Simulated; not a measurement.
# Atoms in CsOsNO₃

CsOsNO₃ in the orthorhombic space group Pnma, with a = 8.296 Å, b = 7.155 Å and c = 7.929 Å. This is the relaxed structure, by r²SCAN with rVV10 dispersion.

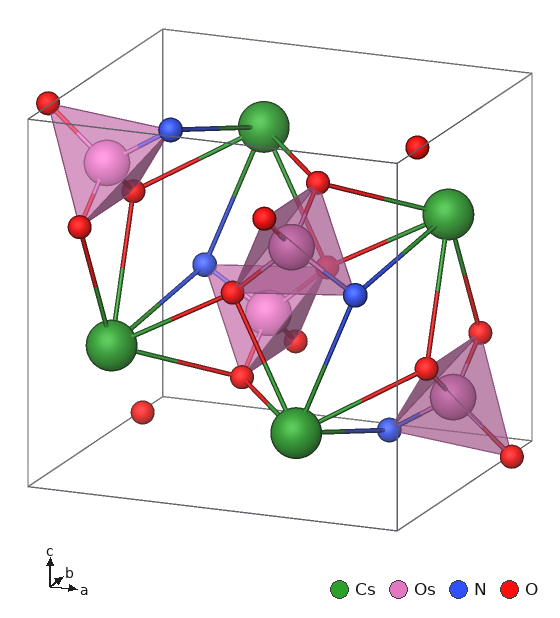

The Os atoms sit inside the shaded polyhedra. The frame is the conventional cell. Atoms beyond the cell are drawn where they complete the neighbours of those inside.

Each Cs has eight O and four N neighbours, 3.05–3.72 Å away. Around each Os lie three O and one N, at the corners of a tetrahedron, 1.68–1.74 Å away. Each N is bound to four Cs and one Os. Taken together, the bonds run through the whole crystal in three dimensions.

With 4 formula units in a cell of 470.6 Å³ the density is 5.44 g/cm³.

Run time: 9.4 min on 4 threads of Arm Neoverse V1, shared host (cell relaxation, r2SCAN+rVV10, CsOsNO3, 24 atoms, k-mesh 4×4×4, cutoff 500 eV).
